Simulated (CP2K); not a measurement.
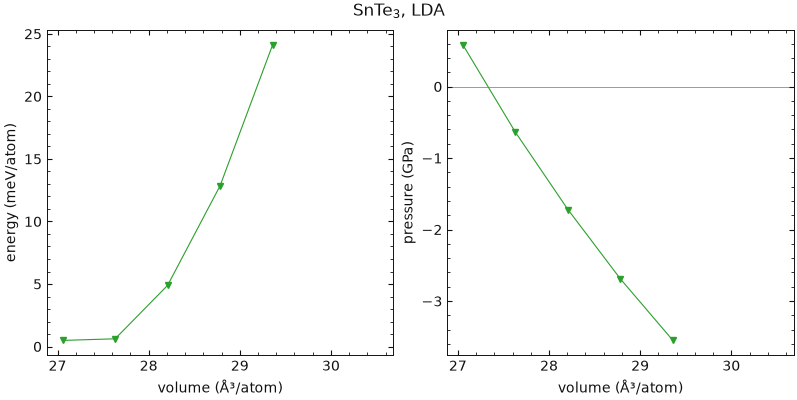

The plot gives the computed energy and pressure against volume for SnTe₃, space group Fm-3m (No. 225).

Cell as given: a = 5.461 Å, b = 5.461 Å, c = 5.461 Å, α = 60.00°, β = 60.00°, γ = 60.00°; 4 atoms.

How it was computed, with CP2K 2026.2: DFT in Gaussian orbitals with a plane-wave density, no spin polarisation; energies at scaled volumes of the given cell, shape and fractions fixed, counted from the fit's minimum, third-order Birch-Murnaghan fit. Level: LDA.

- k mesh: 6×6×6
- occupations: Fermi–Dirac
- smearing width: 0.1 eV
- potentials: GTH PADE with UZH TZVP basis
- density cutoff: 6123 eV
- program settings: ngrids 4, basis sets Te TZVP-MOLOPT-PBE-GTH-q6, basis sets Sn TZVP-MOLOPT-PBE-GTH-q4, cutoff ry 450 Ry, rel cutoff ry 60 Ry

The points at volume 29.93 Å³/atom and 30.51 Å³/atom are left out of the plot. What values does the calculation give there?

| volume (Å³/atom) | energy (meV/atom) | pressure (GPa) |
| --- | --- | --- |
| 29.93 | 38.26 | −4.32 |
| 30.51 | 54.99 | −4.99 |

The LDA equation of state behind this (4 atoms in its input) took 61 s of wall time on 3 threads of Arm Neoverse V1. The host was shared, so the time is rough.
